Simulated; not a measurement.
## SnP2O7 (P-1): Sn_P (site 1), q = 0

One charge state (0) of a antisite in SnP2O7 (P-1), run in a cell of 80 host atoms with 1 P taken out and 1 Sn put in.

Calculated with an electronic-structure code; plane-wave PAW DFT, PBEsol; relaxation and single points of a defect supercell.

**1. The starting structure**

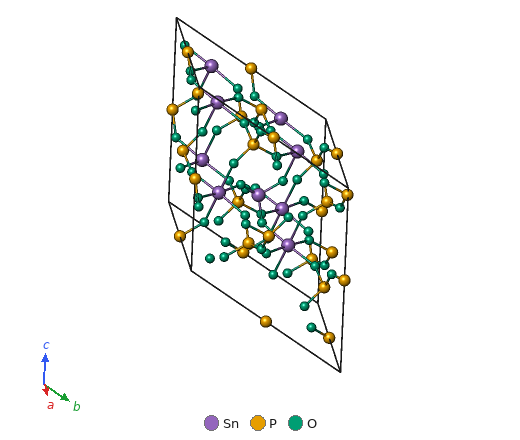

The cell as given, slightly off an axis (tin purple, phosphorus orange, oxygen teal). Bonds to atoms that aren't drawn are left out. Some periodic images of atoms are drawn too.

The cell holds 80 atoms: 9 Sn, 15 P and 56 O. Cell: a = 13.590 Å, b = 10.078 Å, c = 10.063 Å, α = 119.1°, β = 111.6°, γ = 89.7°. It derives from SnP2O7 (space group P-1). Nearest the centre at fractional (0.382, 0.295, 0.361): Sn13 at 0.00 Å, O33 at 1.52 Å, O25 at 1.53 Å, O53 at 1.53 Å, O37 at 1.59 Å, P9 at 3.00 Å, O52 at 3.25 Å, Sn1 at 3.30 Å.

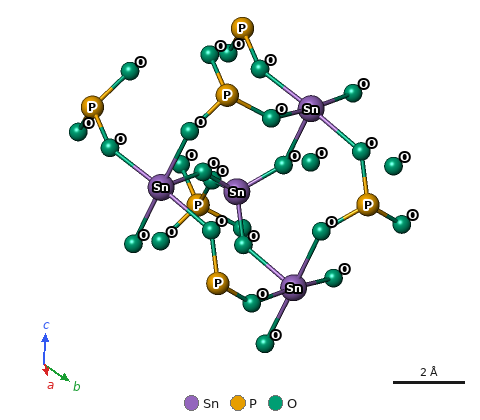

The atoms within 5 Å of the centre. Bonds to atoms that aren't drawn are left out.

Screening for the image-charge correction: ε∞ = (2.80, 2.77, 2.75), ε0 = principal values (6.08, 6.10, 6.49), from a response run on this crystal (DFPT, PBEsol) at that run's own cell.

The cell's shortest repeat is 10.1 Å.

Spin is on, and the cell's moment is fixed at 1 μB.

**2. Relaxation, PBEsol**

Each atom starts 0.05 Å or so off its site in a random direction. Forces are taken at one point at (¼, ¼, ¼). The electron count is odd, so at least one spin is unpaired; this run locks the moment at 1 μB.

q0_M1.relax/input.yaml reads:

```yaml
crystal:
  lattice:
    - [-4.79405596, 9.90479183, 7.97434324]
    - [5.1340544, -3.74162659, 7.82332992]
    - [5.06851155, 3.70418079, -7.86518711]
  atoms:
    - { symbol: Sn, position: [0.47326112, 0.48770827, 0.22837775] }
    - { symbol: Sn, position: [0.47326112, 0.98770827, 0.72837775] }
    - { symbol: Sn, position: [0.97326112, 0.48770827, 0.72837775] }
    - { symbol: Sn, position: [0.97326112, 0.98770827, 0.22837775] }
    - { symbol: Sn, position: [0.02673888, 0.01229173, 0.77162225] }
    - { symbol: Sn, position: [0.02673888, 0.51229173, 0.27162225] }
    - { symbol: Sn, position: [0.52673888, 0.01229173, 0.27162225] }
    - { symbol: Sn, position: [0.52673888, 0.51229173, 0.77162225] }
    - { symbol: P, position: [0.1388048, 0.20587547, 0.18276217] }
    - { symbol: P, position: [0.1388048, 0.70587547, 0.68276217] }
    - { symbol: P, position: [0.6388048, 0.20587547, 0.68276217] }
    - { symbol: P, position: [0.6388048, 0.70587547, 0.18276217] }
    - { symbol: P, position: [0.38167676, 0.29539679, 0.36116541] }
    - { symbol: P, position: [0.38167676, 0.79539679, 0.86116541] }
    - { symbol: P, position: [0.88167676, 0.29539679, 0.86116541] }
    - { symbol: P, position: [0.88167676, 0.79539679, 0.36116541] }
    - { symbol: P, position: [0.11832324, 0.20460321, 0.63883459] }
    - { symbol: P, position: [0.11832324, 0.70460321, 0.13883459] }
    - { symbol: P, position: [0.61832324, 0.20460321, 0.13883459] }
    - { symbol: P, position: [0.61832324, 0.70460321, 0.63883459] }
    - { symbol: P, position: [0.3611952, 0.29412453, 0.81723783] }
    - { symbol: P, position: [0.3611952, 0.79412453, 0.31723783] }
    - { symbol: P, position: [0.8611952, 0.29412453, 0.31723783] }
    - { symbol: P, position: [0.8611952, 0.79412453, 0.81723783] }
    - { symbol: O, position: [0.38244246, 0.32553944, 0.2267185] }
    - { symbol: O, position: [0.38244246, 0.82553944, 0.7267185] }
    - { symbol: O, position: [0.88244246, 0.32553944, 0.7267185] }
    - { symbol: O, position: [0.88244246, 0.82553944, 0.2267185] }
    - { symbol: O, position: [0.36769669, 0.41585499, 0.98953469] }
    - { symbol: O, position: [0.36769669, 0.91585499, 0.48953469] }
    - { symbol: O, position: [0.86769669, 0.41585499, 0.48953469] }
    - { symbol: O, position: [0.86769669, 0.91585499, 0.98953469] }
    - { symbol: O, position: [0.43911721, 0.16736697, 0.36824172] }
    - { symbol: O, position: [0.43911721, 0.66736697, 0.86824172] }
    - { symbol: O, position: [0.93911721, 0.16736697, 0.86824172] }
    - { symbol: O, position: [0.93911721, 0.66736697, 0.36824172] }
    - { symbol: O, position: [0.25897845, 0.23072713, 0.31210737] }
    - { symbol: O, position: [0.25897845, 0.73072713, 0.81210737] }
    - { symbol: O, position: [0.75897845, 0.23072713, 0.81210737] }
    - { symbol: O, position: [0.75897845, 0.73072713, 0.31210737] }
    - { symbol: O, position: [0.06917027, 0.15175757, 0.2422169] }
    - { symbol: O, position: [0.06917027, 0.65175757, 0.7422169] }
    - { symbol: O, position: [0.56917027, 0.15175757, 0.7422169] }
    - { symbol: O, position: [0.56917027, 0.65175757, 0.2422169] }
    - { symbol: O, position: [0.1225848, 0.36178718, 0.19702219] }
    - { symbol: O, position: [0.1225848, 0.86178718, 0.69702219] }
    - { symbol: O, position: [0.6225848, 0.36178718, 0.69702219] }
    - { symbol: O, position: [0.6225848, 0.86178718, 0.19702219] }
    - { symbol: O, position: [0.08003706, 0.05585704, 0.46661837] }
    - { symbol: O, position: [0.08003706, 0.55585704, 0.96661837] }
    - { symbol: O, position: [0.58003706, 0.05585704, 0.96661837] }
    - { symbol: O, position: [0.58003706, 0.55585704, 0.46661837] }
    - { symbol: O, position: [0.41996294, 0.44414296, 0.53338163] }
    - { symbol: O, position: [0.41996294, 0.94414296, 0.03338163] }
    - { symbol: O, position: [0.91996294, 0.44414296, 0.03338163] }
    - { symbol: O, position: [0.91996294, 0.94414296, 0.53338163] }
    - { symbol: O, position: [0.3774152, 0.13821282, 0.80297781] }
    - { symbol: O, position: [0.3774152, 0.63821282, 0.30297781] }
    - { symbol: O, position: [0.8774152, 0.13821282, 0.30297781] }
    - { symbol: O, position: [0.8774152, 0.63821282, 0.80297781] }
    - { symbol: O, position: [0.43082973, 0.34824243, 0.7577831] }
    - { symbol: O, position: [0.43082973, 0.84824243, 0.2577831] }
    - { symbol: O, position: [0.93082973, 0.34824243, 0.2577831] }
    - { symbol: O, position: [0.93082973, 0.84824243, 0.7577831] }
    - { symbol: O, position: [0.24102155, 0.26927287, 0.68789263] }
    - { symbol: O, position: [0.24102155, 0.76927287, 0.18789263] }
    - { symbol: O, position: [0.74102155, 0.26927287, 0.18789263] }
    - { symbol: O, position: [0.74102155, 0.76927287, 0.68789263] }
    - { symbol: O, position: [0.06088279, 0.33263303, 0.63175828] }
    - { symbol: O, position: [0.06088279, 0.83263303, 0.13175828] }
    - { symbol: O, position: [0.56088279, 0.33263303, 0.13175828] }
    - { symbol: O, position: [0.56088279, 0.83263303, 0.63175828] }
    - { symbol: O, position: [0.13230331, 0.08414501, 0.01046531] }
    - { symbol: O, position: [0.13230331, 0.58414501, 0.51046531] }
    - { symbol: O, position: [0.63230331, 0.08414501, 0.51046531] }
    - { symbol: O, position: [0.63230331, 0.58414501, 0.01046531] }
    - { symbol: O, position: [0.11755754, 0.17446056, 0.7732815] }
    - { symbol: O, position: [0.11755754, 0.67446056, 0.2732815] }
    - { symbol: O, position: [0.61755754, 0.17446056, 0.2732815] }
    - { symbol: O, position: [0.61755754, 0.67446056, 0.7732815] }
  supercell: [1, 1, 1]
  defects: [{ substitution: { at: 12, symbol: Sn } }]
basis:
  ecutwfc: 420
  xc_grid: 2
hamiltonian:
  xc: pbesol
kpoints:
  mp_grid: { grid: [1, 1, 1], shift: [0.25, 0.25, 0.25] }
magnetization:
  spin_polarized: true
  initial_magnetization: 1
  spin_locking: { lock_magnetization: hard }
scf:
  occupations: { method: fixed }
  max_iter: 60
output:
  forces: true
  charged_corrections:
    epsilon: [2.8, 2.77, 2.75]
    static_epsilon: [[6.3, 0.2, -0.02], [0.2, 6.28, -0.03], [-0.02, -0.03, 6.1]]
relax:
  f_tol: 0.02
  max_steps: 80
  random_displacement: { amplitude: 0.05, seed: 6423 }
checkpoint:
  write: "../q0_M1.relax.run"
  compress: false
  write_wavefunctions: true
  write_every: 100000
```

Run with:

```bash
> dft run input.yaml --threads 4 --pin off --max-ram 7536MiB --backend cpu --events-out ev --progress --plain --runs-dir out
```

Numbers of over 12 decimals in the logs are rounded to 6 here.

The log of the run:

```text
[... repeated set-up lines and file paths are left out, and long positions are rounded to six places ...]
Engine: dft, x86_64-unknown-linux-gnu
Pseudopotentials: kind: paw
Pseudopotential: Sn, paw, valence charge 14, recommended cutoff 420 eV (normal), Sn.paw
Pseudopotential: P, paw, valence charge 5, recommended cutoff 420 eV (normal), P.paw
Pseudopotential: O, paw, valence charge 6, recommended cutoff 420 eV (normal), O.paw
Functional definition: PBEsol
  exchange = pbesol_x
  correlation = pbesol_c
Crystal: 80 atoms, lattice volume = 1093.435 Å³
Basis set: ecut = 420 eV, 21345 PW (Γ), exchange–correlation on 192×144×144 points (8 copies of the dense FFT grid, shifted against one another)
Bands: 349, of which v1, the nominal top of the filled ones, is band 269 counted from 1 (268 counted from 0)
Symmetry: 1 space group operations
k-points: 1
Non-local potential: Sn, projectors of the file, l = 0: 2, l = 1: 2, l = 2: 2, l = 3: 2
Non-local potential: P, projectors of the file, l = 0: 2, l = 1: 2, l = 2: 2
Non-local potential: O, projectors of the file, l = 0: 2, l = 1: 2, l = 2: 1
PAW form: soft (Blöchl's): semilocal exchange-correlation on the pseudo side does not see the compensation charge
PAW frozen core: Sn, regenerated for the run's functional, and the local potential with it (the file was generated under x = pbe(κ = 0.804, μ = 0.219515), c = pbe(β = 0.066725))
PAW frozen core: P, regenerated for the run's functional, and the local potential with it (the file was generated under x = pbe(κ = 0.804, μ = 0.219515), c = pbe(β = 0.066725))
PAW frozen core: O, regenerated for the run's functional, and the local potential with it (the file was generated under x = pbe(κ = 0.804, μ = 0.219515), c = pbe(β = 0.066725))
PAW one-centre angular grid: Sn, 590 points (default); XC on 64 Gauss nodes
PAW one-centre angular grid: P, 110 points (default); XC on 64 Gauss nodes
PAW one-centre angular grid: O, 110 points (default); XC on 64 Gauss nodes
Initial density: superposition of atomic densities (chi_scale 0.1, normalization cell, long waves kept (reshape's long-wave potential 0.44 eV rms))
Starting moments: Σ|m| = 1 μB on 80 of 80 sites
Initial wavefunctions: pseudopotential atomic-orbital guess
Functional: x = pbesol(κ = 0.804, μ = 0.123457), c = pbesol(β = 0.046)
SCF iter   1: F=—  HF=-96093.385275 eV  |F-HF|=—  |Δ(HF+E_count)|=         —  Δρ=5.60e-2 (↑5.43e-2 ↓5.60e-2)  dr2=1.29e2  dr2_m=5.12e-1  M=1.000 μB ∫|m|=1.057 μB  β_m=0.30  ethr=3.10e-3  ⟨swp⟩=5.0  Hψ=2548  notcnv=0  defer=146
preconditioner: auto → Resta (q_TF=auto, 2.423 Å⁻¹)  ε∞=2.8  [insulator: Δε(μ)=0.104 eV  Ē_g=19.367 eV  n_scr=266 (ndim 8)  ℏωp=26.0 eV  f_vac=0.146  ε∞_Penn≈2.8]
spin=Collinear: Resta preconditioning applied to the charge; magnetization (m = ρ↑ − ρ↓) channel mixes plain (no charge-response kernel on spin).
SCF iter   2: F=—  HF=-96065.038907 eV  |F-HF|=—  |Δ(HF+E_count)|=    2.83e1  Δρ=3.14e-2 (↑2.89e-2 ↓3.14e-2)  dr2=3.69e1  dr2_m=3.62e-1  M=1.000 μB ∫|m|=1.085 μB  β_m=0.42  ethr=3.10e-3  ⟨swp⟩=3.0  Hψ=1285  notcnv=0  defer=152
SCF iter   3: F=—  HF=-96058.350650 eV  |F-HF|=—  |Δ(HF+E_count)|=    6.69e0  Δρ=2.21e-2 (↑1.44e-2 ↓2.21e-2)  dr2=9.61e0  dr2_m=5.20e-1  M=1.000 μB ∫|m|=1.151 μB  β_m=0.42  ethr=3.10e-3  ⟨swp⟩=4.0  Hψ=1284  notcnv=0  defer=154
SCF iter   4: F=—  HF=-96056.559919 eV  |F-HF|=—  |Δ(HF+E_count)|=    1.79e0  Δρ=1.31e-2 (↑8.24e-3 ↓1.31e-2)  dr2=2.74e0  dr2_m=2.92e-1  M=1.000 μB ∫|m|=1.123 μB  β_m=0.53  ethr=1.79e-3  ⟨swp⟩=3.0  Hψ=1074  notcnv=0  defer=154
SCF iter   5: F=—  HF=-96056.567805 eV  |F-HF|=—  |Δ(HF+E_count)|=   7.89e-3  Δρ=1.34e-2 (↑4.89e-3 ↓1.34e-2)  dr2=2.73e0  dr2_m=3.38e-1  M=1.000 μB ∫|m|=1.110 μB  β_m=0.47  ethr=5.10e-4  ⟨swp⟩=3.5  Hψ=1268  notcnv=0  defer=157
SCF iter   6: F=—  HF=-96056.200575 eV  |F-HF|=—  |Δ(HF+E_count)|=   3.67e-1  Δρ=6.44e-3 (↑1.90e-3 ↓6.44e-3)  dr2=2.50e-1  dr2_m=1.09e-1  M=1.000 μB ∫|m|=1.091 μB  β_m=0.53  ethr=5.08e-4  ⟨swp⟩=3.0  Hψ=1097  notcnv=0  defer=157
SCF iter   7: F=—  HF=-96056.217957 eV  |F-HF|=—  |Δ(HF+E_count)|=   1.74e-2  Δρ=5.26e-3 (↑8.10e-4 ↓5.26e-3)  dr2=2.31e-1  dr2_m=6.89e-2  M=1.000 μB ∫|m|=1.082 μB  β_m=0.61  ethr=4.66e-5  ⟨swp⟩=3.0  Hψ=1296  notcnv=0  defer=157
SCF iter   8: F=—  HF=-96056.259761 eV  |F-HF|=—  |Δ(HF+E_count)|=   4.18e-2  Δρ=6.13e-3 (↑1.06e-3 ↓6.13e-3)  dr2=3.95e-1  dr2_m=7.86e-2  M=1.000 μB ∫|m|=1.085 μB  β_m=0.45  ethr=4.30e-5  ⟨swp⟩=2.5  Hψ=1101  notcnv=0  defer=155
SCF iter   9: F=—  HF=-96056.223989 eV  |F-HF|=—  |Δ(HF+E_count)|=   3.58e-2  Δρ=2.77e-3 (↑3.35e-4 ↓2.77e-3)  dr2=5.72e-2  dr2_m=1.92e-2  M=1.000 μB ∫|m|=1.077 μB  β_m=0.48  ethr=4.30e-5  ⟨swp⟩=2.5  Hψ=1103  notcnv=0  defer=156
SCF iter  10: F=—  HF=-96056.223410 eV  |F-HF|=—  |Δ(HF+E_count)|=   5.79e-4  Δρ=1.28e-3 (↑2.06e-4 ↓1.28e-3)  dr2=1.23e-2  dr2_m=4.33e-3  M=1.000 μB ∫|m|=1.072 μB  β_m=0.71  ethr=1.07e-5  ⟨swp⟩=2.5  Hψ=860  notcnv=0  defer=157
SCF iter  11: F=—  HF=-96056.225157 eV  |F-HF|=—  |Δ(HF+E_count)|=   1.75e-3  Δρ=1.30e-3 (↑1.38e-4 ↓1.30e-3)  dr2=1.26e-2  dr2_m=4.01e-3  M=1.000 μB ∫|m|=1.071 μB  β_m=0.58  ethr=2.30e-6  ⟨swp⟩=3.0  Hψ=1096  notcnv=0  defer=157
[...]
relax step  15: F+E_penalty+E_count = -96075.61761828 eV  Δ(F+E_penalty+E_count) = -7.370e-4 eV  max|allowed force component| = 3.982e-2 eV/Å  Δτ_max = 0.0198 Å  (16 SCF iters, dr2 threshold 5.17e-7 eV, accepted)
relax step  16: F+E_penalty+E_count = -96075.61970758 eV  Δ(F+E_penalty+E_count) = -2.089e-3 eV  max|allowed force component| = 1.583e-1 eV/Å  Δτ_max = 0.1031 Å  (12 SCF iters, dr2 threshold 1.59e-6 eV, accepted)
relax step  17: F+E_penalty+E_count = -96075.62348806 eV  Δ(F+E_penalty+E_count) = -3.780e-3 eV  max|allowed force component| = 1.316e-1 eV/Å  Δτ_max = 0.0225 Å  (9 SCF iters, dr2 threshold 2.51e-5 eV, accepted)
relax step  18: F+E_penalty+E_count = -96075.62449919 eV  Δ(F+E_penalty+E_count) = -1.011e-3 eV  max|allowed force component| = 1.895e-1 eV/Å  Δτ_max = 0.0636 Å  (9 SCF iters, dr2 threshold 1.20e-5 eV, accepted)
relax step  19: F+E_penalty+E_count = -96075.62850939 eV  Δ(F+E_penalty+E_count) = -4.010e-3 eV  max|allowed force component| = 9.200e-2 eV/Å  Δτ_max = 0.0278 Å  (8 SCF iters, dr2 threshold 2.48e-5 eV, accepted)
relax step  20: F+E_penalty+E_count = -96075.60925720 eV  Δ(F+E_penalty+E_count) = +1.925e-2 eV  max|allowed force component| = 5.046e-1 eV/Å  Δτ_max = 0.0458 Å  (9 SCF iters, dr2 threshold 1.99e-6 eV, rejected (line search))
relax step  21: F+E_penalty+E_count = -96075.63191446 eV  Δ(F+E_penalty+E_count) = -3.405e-3 eV  max|allowed force component| = 4.497e-2 eV/Å  Δτ_max = 0.0203 Å  (11 SCF iters, accepted)
relax step  22: F+E_penalty+E_count = -96075.62325686 eV  Δ(F+E_penalty+E_count) = +8.658e-3 eV  max|allowed force component| = 1.892e-1 eV/Å  Δτ_max = 0.0536 Å  (9 SCF iters, dr2 threshold 4.77e-7 eV, rejected (line search))
relax step  23: F+E_penalty+E_count = -96075.63272223 eV  Δ(F+E_penalty+E_count) = -8.078e-4 eV  max|allowed force component| = 4.532e-2 eV/Å  Δτ_max = 0.0202 Å  (10 SCF iters, accepted)
relax step  24: F+E_penalty+E_count = -96075.63312620 eV  Δ(F+E_penalty+E_count) = -4.040e-4 eV  max|allowed force component| = 1.446e-2 eV/Å  Δτ_max = 0.0044 Å  (8 SCF iters, dr2 threshold 4.91e-7 eV, accepted)
[...]
relax step  25: F+E_penalty+E_count = -96075.63312620 eV  Δ(F+E_penalty+E_count) = -6.970e-9 eV  max|allowed force component| = 1.446e-2 eV/Å  Δτ_max = 0.0000 Å  (2 SCF iters, accepted)
NSCF: frozen V_eff on 1 k-points
the band table was solved once a step of the walk had ended and its energy, with any forces and stress, was formed, with the checks that follow a solve (3394 applications of the Hamiltonian). They found nothing against the state; [...]
SCF converged after 2 iterations
Magnetization: 1.0000 μB (269.0000 up, 268.0000 down)
Absolute magnetization: 1.1170 μB (∫|ρ↑−ρ↓|, with the PAW one-centre terms)
Spin contamination: 0.0034 ħ² per cell (⟨S²⟩ above its minimum at these occupations)
Per-site moments (μB) at R_I (Å): [(7.849379856276139e-5, 0.812634), (-7.63389366672276e-5, 0.837735), (-5.9999909030575015e-6, 0.835170), [... 77 left out ...]
Free energy (F): -96075.633126 eV
Harris-Foulkes:  -96075.633126 eV  (|F-HF|=1.31e-8)
Internal energy: -96075.633126 eV  (E = F + TS)
E sigma→0 (E₀):  -96075.633126 eV
Fermi energy:    3.411865 (↑ 3.402467, ↓ 3.411865) eV
--- Per-component energies (eV) ---
  E_band       = -3190.395724
  E_kinetic    = 12773.998020
  E_local      = -41840.955550  (includes V_loc(G=0)·N_el)
  E_nonlocal   = 2930.401936
  E_hartree    = 17737.144594
  E_xc         = -8395.572662
  E_vxc        = -7009.499175  (∫ρ·V_xc dr)
  E_paw        = -53573.055823  (= ΣΔE_a)
  E_vpaw       = -5518.769679  (= ΣTr[D̂ρ^β])
  E_aug_tail   = 0.139816  (compensation charges beyond the density's cutoff)
  E_ewald      = -25712.964579
  E_core_change = 5.231122  (= ΣΔE_core)
  E_smearing   = -0.000000  (= −TS)
  E_closure    = -0.000000  (closes the sum)
  Σ components = -96075.633126   (vs F -96075.633126, Δ=0.00e0)
--- Forces (eV/Å), atoms counted from 1 ---
  atom   1  Sn    -0.00155758    -0.00412478     0.00552014
  atom   2  Sn     0.00254064     0.00173148    -0.00463233
  [... 4 atoms left out ...]
  atom   7  Sn    -0.00678221    -0.00632565     0.00024602
  atom   8  Sn     0.00297408     0.00752998    -0.00059346
  atom   9  P      0.01087496    -0.00107759    -0.00464631
  [... 3 atoms left out ...]
  atom  13  Sn     0.00587305    -0.00373964     0.00224877
  [... 11 atoms left out ...]
  atom  25  O     -0.00389702    -0.00416453     0.00822678
  [... 7 atoms left out ...]
  atom  33  O      0.00100677     0.00326640    -0.00012640
  [... 3 atoms left out ...]
  atom  37  O     -0.00143251    -0.00052862     0.00518644
  [... 14 atoms left out ...]
  atom  52  O     -0.00145260     0.00322540    -0.00840166
  atom  53  O     -0.00608048    -0.00329818    -0.00203744
  [... 27 atoms left out ...]
  max |Σ_I F_I| component: 2.68e-5 eV/Å
--- Band table (eV) ---
  k-point 0 ↑: bands = ["-17.9042", "-17.8690", "-17.7391", "-17.7045", [... 341 left out ...] "14.4527", "14.4910", "14.5474", "14.5862"]
  k-point 0 ↓: bands = ["-17.9023", "-17.8329", "-17.7357", "-17.7006", [... 341 left out ...] "14.4581", "14.4951", "14.5524", "14.5909"]
--- Relaxed structure (25 steps of the walk, 20 accepted, 0 SCFs on fresh bases) ---
  F+E_penalty+E_count = -96075.63312620 eV   max|allowed force component| = 1.446e-2 eV/Å
  atoms:
    - { symbol: Sn, position: [0.469917, 0.484471, 0.216409] }
    - { symbol: Sn, position: [0.477686, 0.989100, 0.734132] }
    [... 4 atoms left out ...]
    - { symbol: Sn, position: [0.543507, 0.014132, 0.282228] }
    - { symbol: Sn, position: [0.516854, 0.524366, 0.777600] }
    - { symbol: P, position: [0.128453, 0.188530, 0.171426] }
    [... 3 atoms left out ...]
    - { symbol: Sn, position: [0.376214, 0.306632, 0.365512] }
    [... 11 atoms left out ...]
    - { symbol: O, position: [0.374502, 0.310479, 0.176980] }
    [... 7 atoms left out ...]
    - { symbol: O, position: [0.464625, 0.163162, 0.412748] }
    [... 3 atoms left out ...]
    - { symbol: O, position: [0.234912, 0.186262, 0.300356] }
    [... 14 atoms left out ...]
    - { symbol: O, position: [0.565685, 0.545619, 0.462786] }
    - { symbol: O, position: [0.406077, 0.498752, 0.569613] }
    [... 27 atoms left out ...]
```

It took 19 min on 4 threads of Intel Xeon 6975P-C (Granite Rapids), shared host; peak memory 4.2 GiB.

[end of part 1 of 2]

[Logs are printed without paths, hosts, clocks, repeated set-up lines and the standing remarks that a program may print on its own settings, such as how far it seeks lower states.]

[Hosts, paths, dates, database ids (printed as entryN), source tags and the programs' standing remarks are cut or masked in the printed files.]

[A defect's name tells the site on which it was built; relaxed atoms can leave that site.]

[For some hosts the program warned that the k-mesh of the response run may be too coarse for force constants and the static dielectric constant; such warnings are not shown here.]
